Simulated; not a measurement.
# Bi_In (0) in a 80-atom cell of In2O3 (R-3c)

Wanted: the geometry of Bi_In at charge 0 in In2O3 (R-3c), and the states that it brings. We take a cell of 80 host atoms with 1 In taken out and 1 Bi put in.

Calculated with an electronic-structure code; plane-wave PAW DFT, r2SCAN; relaxation and single points of a defect supercell.

**1. Starting point**

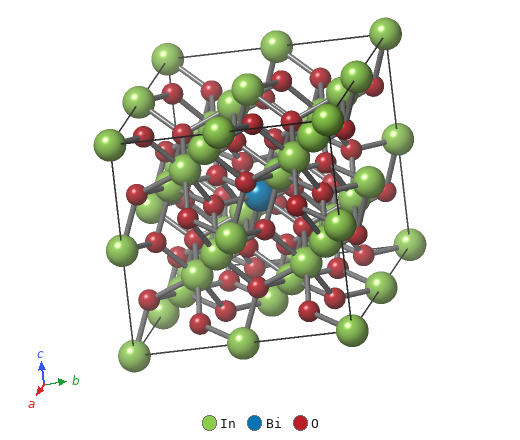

The starting structure, seen slightly off an axis (indium green, bismuth blue, oxygen red). Bonds to atoms that aren't drawn are left out. Some periodic images of atoms are drawn too.

The cell holds 80 atoms: 31 In, 1 Bi and 48 O. Its edges and angles: a = 11.607 Å, b = 11.607 Å, c = 11.607 Å, α = 56.7°, β = 56.7°, γ = 56.7°. It derives from In2O3 (space group R-3c). Nearest the centre at fractional (0.429, 0.429, 0.429): Bi2 at 0.00 Å, O50 at 2.13 Å, O28 at 2.13 Å, O19 at 2.13 Å, O27 at 2.26 Å, O16 at 2.26 Å, O45 at 2.26 Å, In1 at 3.12 Å.

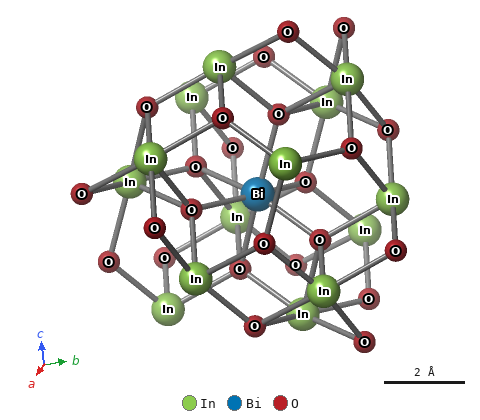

The atoms within 5 Å of the centre.

Known beforehand: the electronic dielectric constant, (5.22, 5.22, 4.98), and the static one, (12.14, 12.14, 15.15), computed on the host (DFPT, PBEsol, on the r2SCAN cell), and a cell off the functional's own equilibrium shifts the ionic part.

The cell's shortest repeat is 11.0 Å.

**2. Geometry, r2SCAN**

Random displacements of about 0.05 Å break the site symmetry at the start, so that the relaxation can reach a distorted minimum if there is one. Forces are taken at one point at (¼, ¼, ¼).

The input, q0.relax/input.yaml:

```yaml
crystal:
  lattice:
    - [5.50869548, 3.18044685, 9.70899349]
    - [-5.50869548, 3.18044685, 9.70899349]
    - [0.0, -6.36089361, 9.70899352]
  atoms:
    - { symbol: In, position: [0.32146711, 0.32146711, 0.32146711] }
    - { symbol: Bi, position: [0.42853289, 0.42853289, 0.42853289] }
    - { symbol: In, position: [0.17853289, 0.17853289, 0.17853289] }
    - { symbol: In, position: [0.07146711, 0.07146711, 0.07146711] }
    - { symbol: O, position: [0.02329444, 0.375, 0.22670556] }
    - { symbol: O, position: [0.375, 0.22670556, 0.02329444] }
    - { symbol: O, position: [0.22670556, 0.02329444, 0.375] }
    - { symbol: O, position: [0.47670556, 0.125, 0.27329444] }
    - { symbol: O, position: [0.27329444, 0.47670556, 0.125] }
    - { symbol: O, position: [0.125, 0.27329444, 0.47670556] }
    - { symbol: In, position: [0.32146711, 0.32146711, 0.82146711] }
    - { symbol: In, position: [0.42853289, 0.42853289, 0.92853289] }
    - { symbol: In, position: [0.17853289, 0.17853289, 0.67853289] }
    - { symbol: In, position: [0.07146711, 0.07146711, 0.57146711] }
    - { symbol: O, position: [0.02329444, 0.375, 0.72670556] }
    - { symbol: O, position: [0.375, 0.22670556, 0.52329444] }
    - { symbol: O, position: [0.22670556, 0.02329444, 0.875] }
    - { symbol: O, position: [0.47670556, 0.125, 0.77329444] }
    - { symbol: O, position: [0.27329444, 0.47670556, 0.625] }
    - { symbol: O, position: [0.125, 0.27329444, 0.97670556] }
    - { symbol: In, position: [0.32146711, 0.82146711, 0.32146711] }
    - { symbol: In, position: [0.42853289, 0.92853289, 0.42853289] }
    - { symbol: In, position: [0.17853289, 0.67853289, 0.17853289] }
    - { symbol: In, position: [0.07146711, 0.57146711, 0.07146711] }
    - { symbol: O, position: [0.02329444, 0.875, 0.22670556] }
    - { symbol: O, position: [0.375, 0.72670556, 0.02329444] }
    - { symbol: O, position: [0.22670556, 0.52329444, 0.375] }
    - { symbol: O, position: [0.47670556, 0.625, 0.27329444] }
    - { symbol: O, position: [0.27329444, 0.97670556, 0.125] }
    - { symbol: O, position: [0.125, 0.77329444, 0.47670556] }
    - { symbol: In, position: [0.32146711, 0.82146711, 0.82146711] }
    - { symbol: In, position: [0.42853289, 0.92853289, 0.92853289] }
    - { symbol: In, position: [0.17853289, 0.67853289, 0.67853289] }
    - { symbol: In, position: [0.07146711, 0.57146711, 0.57146711] }
    - { symbol: O, position: [0.02329444, 0.875, 0.72670556] }
    - { symbol: O, position: [0.375, 0.72670556, 0.52329444] }
    - { symbol: O, position: [0.22670556, 0.52329444, 0.875] }
    - { symbol: O, position: [0.47670556, 0.625, 0.77329444] }
    - { symbol: O, position: [0.27329444, 0.97670556, 0.625] }
    - { symbol: O, position: [0.125, 0.77329444, 0.97670556] }
    - { symbol: In, position: [0.82146711, 0.32146711, 0.32146711] }
    - { symbol: In, position: [0.92853289, 0.42853289, 0.42853289] }
    - { symbol: In, position: [0.67853289, 0.17853289, 0.17853289] }
    - { symbol: In, position: [0.57146711, 0.07146711, 0.07146711] }
    - { symbol: O, position: [0.52329444, 0.375, 0.22670556] }
    - { symbol: O, position: [0.875, 0.22670556, 0.02329444] }
    - { symbol: O, position: [0.72670556, 0.02329444, 0.375] }
    - { symbol: O, position: [0.97670556, 0.125, 0.27329444] }
    - { symbol: O, position: [0.77329444, 0.47670556, 0.125] }
    - { symbol: O, position: [0.625, 0.27329444, 0.47670556] }
    - { symbol: In, position: [0.82146711, 0.32146711, 0.82146711] }
    - { symbol: In, position: [0.92853289, 0.42853289, 0.92853289] }
    - { symbol: In, position: [0.67853289, 0.17853289, 0.67853289] }
    - { symbol: In, position: [0.57146711, 0.07146711, 0.57146711] }
    - { symbol: O, position: [0.52329444, 0.375, 0.72670556] }
    - { symbol: O, position: [0.875, 0.22670556, 0.52329444] }
    - { symbol: O, position: [0.72670556, 0.02329444, 0.875] }
    - { symbol: O, position: [0.97670556, 0.125, 0.77329444] }
    - { symbol: O, position: [0.77329444, 0.47670556, 0.625] }
    - { symbol: O, position: [0.625, 0.27329444, 0.97670556] }
    - { symbol: In, position: [0.82146711, 0.82146711, 0.32146711] }
    - { symbol: In, position: [0.92853289, 0.92853289, 0.42853289] }
    - { symbol: In, position: [0.67853289, 0.67853289, 0.17853289] }
    - { symbol: In, position: [0.57146711, 0.57146711, 0.07146711] }
    - { symbol: O, position: [0.52329444, 0.875, 0.22670556] }
    - { symbol: O, position: [0.875, 0.72670556, 0.02329444] }
    - { symbol: O, position: [0.72670556, 0.52329444, 0.375] }
    - { symbol: O, position: [0.97670556, 0.625, 0.27329444] }
    - { symbol: O, position: [0.77329444, 0.97670556, 0.125] }
    - { symbol: O, position: [0.625, 0.77329444, 0.47670556] }
    - { symbol: In, position: [0.82146711, 0.82146711, 0.82146711] }
    - { symbol: In, position: [0.92853289, 0.92853289, 0.92853289] }
    - { symbol: In, position: [0.67853289, 0.67853289, 0.67853289] }
    - { symbol: In, position: [0.57146711, 0.57146711, 0.57146711] }
    - { symbol: O, position: [0.52329444, 0.875, 0.72670556] }
    - { symbol: O, position: [0.875, 0.72670556, 0.52329444] }
    - { symbol: O, position: [0.72670556, 0.52329444, 0.875] }
    - { symbol: O, position: [0.97670556, 0.625, 0.77329444] }
    - { symbol: O, position: [0.77329444, 0.97670556, 0.625] }
    - { symbol: O, position: [0.625, 0.77329444, 0.97670556] }
  host:
    repeats: [2, 2, 2]
    atoms:
      - { symbol: In, position: [0.64293421, 0.64293421, 0.64293421] }
      - { symbol: In, position: [0.85706579, 0.85706579, 0.85706579] }
      # ... 8 more atoms of the perfect host
basis:
  ecutwfc: 500
  xc_grid: 2
hamiltonian:
  xc: r2scan
  pseudopotentials: { kind: paw, paw: { folder: soft_1 } }
kpoints:
  mp_grid: { grid: [1, 1, 1], shift: [0.25, 0.25, 0.25] }
scf:
  occupations: { method: fixed }
  max_iter: 60
output:
  forces: true
  charged_corrections:
    epsilon: [5.22, 5.22, 4.98]
    static_epsilon: [12.14, 12.14, 15.15]
    defect_position: [0.428533, 0.428533, 0.428533]
relax:
  f_tol: 0.02
  max_steps: 80
  random_displacement: { amplitude: 0.05, seed: 1093 }
checkpoint:
  write: "../q0.relax.run"
  compress: false
  write_wavefunctions: true
  write_every: 100000
```

Run with:

```sh
$ dft run input.yaml --threads 4 --pin off --max-ram 15073MiB --backend cpu --events-out ev --progress --plain --runs-dir out
```

Numbers of over 12 decimals in the logs are rounded to 6 here.

Log:

```text
[... repeated set-up lines and file paths are left out, and long positions are rounded to six places ...]
Engine: dft, aarch64-unknown-linux-gnu
Pseudopotentials: kind: paw
Pseudopotential: In, paw, valence charge 13, recommended cutoff 500 eV (meta_gga), soft_1/In.paw
Pseudopotential: Bi, paw, valence charge 15, recommended cutoff 500 eV (meta_gga), soft_1/Bi.paw
Pseudopotential: O, paw, valence charge 6, recommended cutoff 500 eV (meta_gga), soft_1/O.paw
Functional definition: r2SCAN
  parameter k0 = 0.174
  parameter k1 = 0.065
  parameter a1 = 4.9479
  exchange = r2scan_x(k0 = k0, k1 = k1, a1 = a1)
  correlation = r2scan_c
Crystal: 80 atoms, lattice volume = 1020.616 Å³
Basis set: ecut = 500 eV, 25859 PW (Γ), exchange–correlation on 180×180×180 points (8 copies of the dense FFT grid, shifted against one another)
Bands: 433, of which v1, the nominal top of the filled ones, is band 353 counted from 1 (352 counted from 0)
Symmetry: 1 space group operations
k-points: 1
Non-local potential: In, projectors of the file, l = 0: 2, l = 1: 2, l = 2: 2, l = 3: 1
Non-local potential: Bi, projectors of the file, l = 0: 2, l = 1: 2, l = 2: 2, l = 3: 1
Non-local potential: O, projectors of the file, l = 0: 2, l = 1: 2, l = 2: 1
PAW form: soft (Blöchl's): semilocal exchange-correlation on the pseudo side does not see the compensation charge
PAW frozen core: In, regenerated for the run's functional (the file was generated under x = pbe(κ = 0.804, μ = 0.219515), c = pbe(β = 0.066725))
PAW frozen core: Bi, regenerated for the run's functional (the file was generated under x = pbe(κ = 0.804, μ = 0.219515), c = pbe(β = 0.066725))
PAW frozen core: O, regenerated for the run's functional (the file was generated under x = pbe(κ = 0.804, μ = 0.219515), c = pbe(β = 0.066725))
PAW one-centre angular grid: In, 590 points (default); XC on 160 Gauss nodes
PAW one-centre angular grid: Bi, 590 points (default); XC on 160 Gauss nodes
PAW one-centre angular grid: O, 302 points (default); XC on 160 Gauss nodes
Initial density: superposition of atomic densities (chi_scale 0.1, normalization cell, long waves kept (reshape's long-wave potential 0.07 eV rms))
Initial wavefunctions: pseudopotential atomic-orbital guess
Functional: x = r2scan, c = r2scan; τ floored in thin density (d = 2e-4 eV/Å³)
SCF iter   1: F=—  HF=-213696.683722 eV  |F-HF|=—  |Δ(HF+E_count)|=         —  Δρ=7.31e-2  dr2=4.36e1  dr2_τ=3.82e0  ethr=3.10e-3  ⟨swp⟩=5.0  Hψ=1256  notcnv=0  defer=78
preconditioner: auto → Resta (q_TF=auto, 2.566 Å⁻¹)  ε∞=4.0  [insulator: Δε(μ)=1.226 eV  Ē_g=17.928 eV  n_scr=294 (ndim 8)  ℏωp=30.9 eV  f_vac=0.000  ε∞_Penn≈4.0]
SCF iter   2: F=—  HF=-213691.425959 eV  |F-HF|=—  |Δ(HF+E_count)|=    5.26e0  Δρ=3.85e-2  dr2=1.02e1  dr2_τ=5.42e-1  ethr=3.10e-3  ⟨swp⟩=3.0  Hψ=824  notcnv=0  defer=76
SCF iter   3: F=—  HF=-213691.256296 eV  |F-HF|=—  |Δ(HF+E_count)|=   1.70e-1  Δρ=1.56e-2  dr2=2.81e0  dr2_τ=2.63e-1  ethr=1.44e-3  ⟨swp⟩=3.0  Hψ=713  notcnv=0  defer=78
SCF iter   4: F=—  HF=-213690.887331 eV  |F-HF|=—  |Δ(HF+E_count)|=   3.69e-1  Δρ=4.92e-3  dr2=2.50e-1  dr2_τ=2.59e-2  ethr=3.99e-4  ⟨swp⟩=2.0  Hψ=821  notcnv=0  defer=78
SCF iter   5: F=—  HF=-213690.899077 eV  |F-HF|=—  |Δ(HF+E_count)|=   1.17e-2  Δρ=1.84e-3  dr2=2.55e-2  dr2_τ=3.17e-3  ethr=3.55e-5  ⟨swp⟩=2.0  Hψ=707  notcnv=0  defer=78
SCF iter   6: F=—  HF=-213690.903476 eV  |F-HF|=—  |Δ(HF+E_count)|=   4.40e-3  Δρ=5.97e-4  dr2=3.65e-3  dr2_τ=2.55e-4  ethr=3.61e-6  ⟨swp⟩=2.0  Hψ=707  notcnv=0  defer=78
SCF iter   7: F=—  HF=-213690.905198 eV  |F-HF|=—  |Δ(HF+E_count)|=   1.72e-3  Δρ=2.14e-4  dr2=4.07e-4  dr2_τ=4.62e-5  ethr=5.17e-7  ⟨swp⟩=2.0  Hψ=787  notcnv=0  defer=78
SCF iter   8: F=—  HF=-213690.905181 eV  |F-HF|=—  |Δ(HF+E_count)|=   1.71e-5  Δρ=8.49e-5  dr2=7.08e-5  dr2_τ=7.15e-6  ethr=5.76e-8  ⟨swp⟩=2.0  Hψ=705  notcnv=0  defer=78
SCF iter   9: F=-213690.905189 eV  HF=-213690.905189 eV  |F-HF|=2.77e-8  |Δ(HF+E_count)|=   8.25e-6  Δρ=2.35e-5  dr2=6.01e-6  dr2_τ=4.58e-7  ethr=1.42e-9  ⟨swp⟩=2.0  Hψ=1292  notcnv=0
SCF 1 converged in 9 iterations: F = -213690.905189 eV  dr2 = 6.01e-6
  greatest PAW one-centre occupation: 0.992 electrons in one spin orbital (limit 2), on the Bi atom at site 1 (counted from 0), in its partial waves of l = 2
relax step   1: F+E_penalty+E_count = -213690.90518912 eV  Δ(F+E_penalty+E_count) = +0.000e0 eV  max|allowed force component| = 2.031e0 eV/Å  Δτ_max = 0.0000 Å  (9 SCF iters, dr2 threshold 1.00e-5 eV, accepted)
[... the SCF cycles and remarks between the steps are left out from here to the last step ...]
relax step   2: F+E_penalty+E_count = -213692.32843755 eV  Δ(F+E_penalty+E_count) = -1.423e0 eV  max|allowed force component| = 7.615e-1 eV/Å  Δτ_max = 0.1497 Å  (7 SCF iters, dr2 threshold 1.00e-4 eV, accepted)
relax step   3: F+E_penalty+E_count = -213692.69465575 eV  Δ(F+E_penalty+E_count) = -3.662e-1 eV  max|allowed force component| = 1.013e-1 eV/Å  Δτ_max = 0.0887 Å  (7 SCF iters, dr2 threshold 3.62e-5 eV, accepted)
relax step   4: F+E_penalty+E_count = -213692.70567272 eV  Δ(F+E_penalty+E_count) = -1.102e-2 eV  max|allowed force component| = 3.252e-2 eV/Å  Δτ_max = 0.0154 Å  (7 SCF iters, dr2 threshold 6.42e-7 eV, accepted)
SCF iter   1: F=—  HF=-213692.704033 eV  |F-HF|=—  |Δ(HF+E_count)|=         —  Δρ=2.33e-4  dr2=3.50e-4  dr2_τ=3.72e-3  ethr=6.19e-7  ⟨swp⟩=4.0  Hψ=973  notcnv=0  defer=78
SCF iter   2: F=—  HF=-213692.704554 eV  |F-HF|=—  |Δ(HF+E_count)|=   5.20e-4  Δρ=9.75e-5  dr2=5.64e-5  dr2_τ=6.60e-6  ethr=4.96e-8  ⟨swp⟩=2.0  Hψ=824  notcnv=0  defer=76
SCF iter   3: F=—  HF=-213692.706084 eV  |F-HF|=—  |Δ(HF+E_count)|=   1.53e-3  Δρ=4.12e-5  dr2=1.31e-5  dr2_τ=1.54e-6  ethr=7.99e-9  ⟨swp⟩=2.0  Hψ=663  notcnv=0  defer=72
SCF iter   4: F=—  HF=-213692.706088 eV  |F-HF|=—  |Δ(HF+E_count)|=   3.82e-6  Δρ=1.84e-5  dr2=2.82e-6  dr2_τ=3.49e-7  ethr=1.85e-9  ⟨swp⟩=2.0  Hψ=709  notcnv=0  defer=72
SCF iter   5: F=—  HF=-213692.706088 eV  |F-HF|=—  |Δ(HF+E_count)|=   4.00e-7  Δρ=4.79e-6  dr2=2.40e-7  dr2_τ=2.19e-8  ethr=4.00e-10  ⟨swp⟩=2.0  Hψ=714  notcnv=0  defer=72
SCF iter   6: F=-213692.706089 eV  HF=-213692.706089 eV  |F-HF|=1.59e-8  |Δ(HF+E_count)|=   3.27e-8  Δρ=2.27e-6  dr2=4.35e-8  dr2_τ=5.62e-9  ethr=1.42e-11  ⟨swp⟩=4.0  Hψ=1288  notcnv=0
SCF 5 converged in 6 iterations: F = -213692.706089 eV  dr2 = 4.35e-8
relax step   5: F+E_penalty+E_count = -213692.70608850 eV  Δ(F+E_penalty+E_count) = -4.158e-4 eV  max|allowed force component| = 3.531e-3 eV/Å  Δτ_max = 0.0047 Å  (6 SCF iters, accepted)
NSCF: frozen V_eff on 1 k-points
the band table was solved once a step of the walk had ended and its energy, with any forces and stress, was formed, with the checks that follow a solve (1683 applications of the Hamiltonian). They found nothing against the state; [...]
iter 1 solved again at ethr=6.11e-12 eV; its pass at ethr=3.10e-3 eV (dr2=4.31e-8 eV) is discarded
SCF iter   1: F=—  HF=-213692.706089 eV  |F-HF|=—  |Δ(HF+E_count)|=         —  Δρ=2.27e-6  dr2=4.35e-8  dr2_τ=5.61e-9  ethr=6.11e-12  ⟨swp⟩=2.0  Hψ=1202  notcnv=0
SCF iter   2: F=-213692.706089 eV  HF=-213692.706089 eV  |F-HF|=3.17e-9  |Δ(HF+E_count)|=   2.18e-9  Δρ=8.87e-7  dr2=7.06e-9  dr2_τ=1.25e-9  ethr=6.11e-12  ⟨swp⟩=3.0  Hψ=1143  notcnv=0
SCF 6 converged in 2 iterations: F = -213692.706089 eV  dr2 = 7.06e-9
NSCF: frozen V_eff on 1 k-points
the band table was solved once a step of the walk had ended and its energy, with any forces and stress, was formed, with the checks that follow a solve (1189 applications of the Hamiltonian). They found nothing against the state; [...]
SCF converged after 2 iterations
Free energy (F): -213692.706089 eV
Harris-Foulkes:  -213692.706089 eV  (|F-HF|=3.17e-9)
Internal energy: -213692.706089 eV  (E = F + TS)
E sigma→0 (E₀):  -213692.706089 eV
Fermi energy:    9.686429 eV
--- Per-component energies (eV) ---
  E_band       = -219.843352
  E_kinetic    = 15249.065766
  E_local      = -45215.500488  (includes V_loc(G=0)·N_el)
  E_nonlocal   = 13142.947693
  E_hartree    = 17792.000598
  E_xc         = -7580.250169
  E_vxc        = -7905.530593  (∫ρ·V_xc dr)
  E_paw        = -150063.238339  (= ΣΔE_a)
  E_vpaw       = -11583.891567  (= ΣTr[D̂ρ^β])
  E_aug_tail   = 0.009808  (compensation charges beyond the density's cutoff)
  E_vtau       = 509.056280  (kinetic-family band-sum trace: ∫τ·v_τ [+ j·A + Jᵃ·Aᵃ] dr)
  E_ewald      = -57047.015182
  E_core_change = 29.274225  (= ΣΔE_core)
  E_smearing   = -0.000000  (= −TS)
  E_closure    = 0.000000  (closes the sum)
  Σ components = -213692.706089   (vs F -213692.706089, Δ=0.00e0)
--- Forces (eV/Å), atoms counted from 1 ---
  atom   1  In    -0.00005556    -0.00130490     0.00096092
  atom   2  Bi    -0.00007588     0.00152460    -0.00351067
  [... 13 atoms left out ...]
  atom  16  O     -0.00018726    -0.00079088     0.00091425
  [... 2 atoms left out ...]
  atom  19  O      0.00120169    -0.00072623     0.00087646
  [... 7 atoms left out ...]
  atom  27  O     -0.00146610    -0.00018554    -0.00046780
  atom  28  O     -0.00084858    -0.00206504     0.00037274
  [... 5 atoms left out ...]
  atom  34  In    -0.00198377    -0.00160268     0.00199146
  [... 10 atoms left out ...]
  atom  45  O      0.00022517     0.00205441     0.00031055
  [... 4 atoms left out ...]
  atom  50  O     -0.00288492     0.00314968     0.00100375
  [... 13 atoms left out ...]
  atom  64  In    -0.00077123     0.00181199     0.00123644
  [... 16 atoms left out ...]
  max |Σ_I F_I| component: 1.10e-3 eV/Å
--- Band table (eV) ---
  k-point 0: bands = ["-13.1531", "-13.1530", "-13.0710", "-13.0078", [... 425 left out ...] "19.8244", "19.9638", "19.9749", "20.0048"]
--- Relaxed structure (5 steps of the walk, 5 accepted, 0 SCFs on fresh bases) ---
  F+E_penalty+E_count = -213692.70608850 eV   max|allowed force component| = 3.531e-3 eV/Å
  atoms:
    - { symbol: In, position: [0.320758, 0.320370, 0.320544] }
    - { symbol: Bi, position: [0.431925, 0.431520, 0.431770] }
    [... 13 atoms left out ...]
    - { symbol: O, position: [0.377860, 0.221918, 0.522446] }
    [... 2 atoms left out ...]
    - { symbol: O, position: [0.257546, 0.475267, 0.641083] }
    [... 7 atoms left out ...]
    - { symbol: O, position: [0.222329, 0.522263, 0.377659] }
    - { symbol: O, position: [0.475630, 0.640888, 0.257367] }
    [... 5 atoms left out ...]
    - { symbol: In, position: [0.065012, 0.572508, 0.574704] }
    [... 10 atoms left out ...]
    - { symbol: O, position: [0.522629, 0.377463, 0.222136] }
    [... 4 atoms left out ...]
    - { symbol: O, position: [0.641295, 0.257134, 0.475479] }
    [... 13 atoms left out ...]
    - { symbol: In, position: [0.572856, 0.574528, 0.064833] }
    [... 16 atoms left out ...]
```

Elapsed: 3.3 min, on 4 threads of Arm Neoverse V2, shared host; peak memory 3.8 GiB; 13 min of CPU time.

Step by step:

```
step  energy less that of the first step (eV)  largest force component (eV/Å)
   1                                   0.0000                          2.0312
   2                                  -1.4232                          0.7615
   3                                  -1.7895                          0.1013
   4                                  -1.8005                          0.0325
   5                                  -1.8009                          0.0035
```

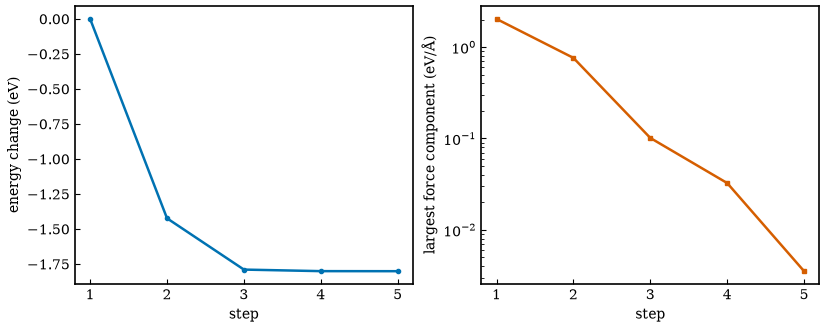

Energy and largest force along the relaxation.

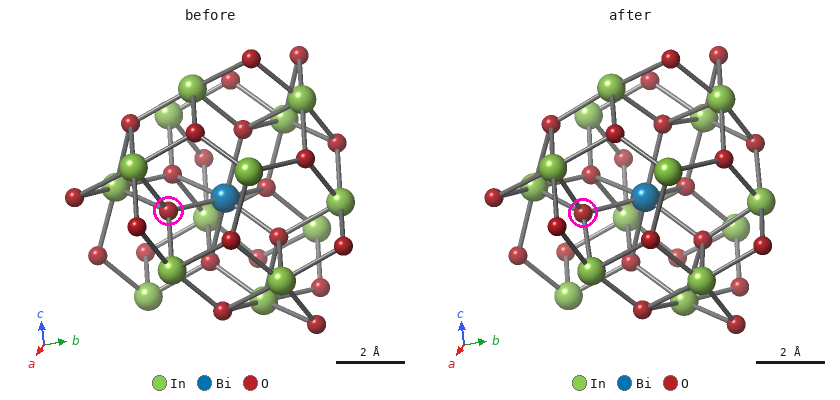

Before and after: the atoms that start within 5 Å of the centre. O50, which moves most, is ringed if it is among them.

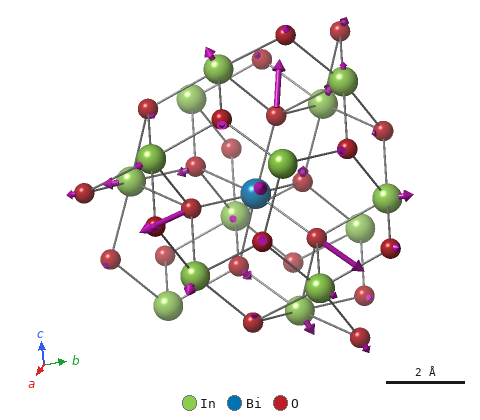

Displacements in the relaxation from the typed sites near the centre, exaggerated, the mean shift taken out; the longest in the cell stands for 0.18 Å.

The atoms that moved most (Å, from the sites as typed, ahead of the random displacement, the mean shift of all atoms taken out):

```
atom      dx      dy      dz  length
 O50   0.177   0.008  -0.005   0.177
 O19  -0.081  -0.157  -0.005   0.177
 O28  -0.095   0.148  -0.005   0.177
 Bi2   0.000   0.000   0.099   0.099
In54   0.055  -0.019  -0.015   0.060
In64  -0.011   0.056  -0.016   0.060
In34  -0.043  -0.038  -0.016   0.060
In11   0.011  -0.048   0.022   0.054
```

The largest force component ends at 0.0035 eV/Å, within the tolerance of 0.02 eV/Å. The energy fell by 1.80 eV, counted from the randomly displaced start.

Neighbours of Bi2 at the end:

```
atom  distance (Å)
 O19         2.254
 O50         2.254
 O28         2.254
 O16         2.358
 O27         2.358
 O45         2.358
 In1         3.238
In54         3.336
In34         3.336
In64         3.336
```

(Continued in part 2 of 2.)

[Logs are printed without paths, hosts, clocks, repeated set-up lines and the standing remarks that a program may print on its own settings, such as how far it seeks lower states.]

[Hosts, paths, dates, database ids (printed as entryN), source tags and the programs' standing remarks are cut or masked in the printed files.]

[A defect's name tells the site on which it was built; relaxed atoms can leave that site.]

[For some hosts the program warned that the k-mesh of the response run may be too coarse for force constants and the static dielectric constant; such warnings are not shown here.]
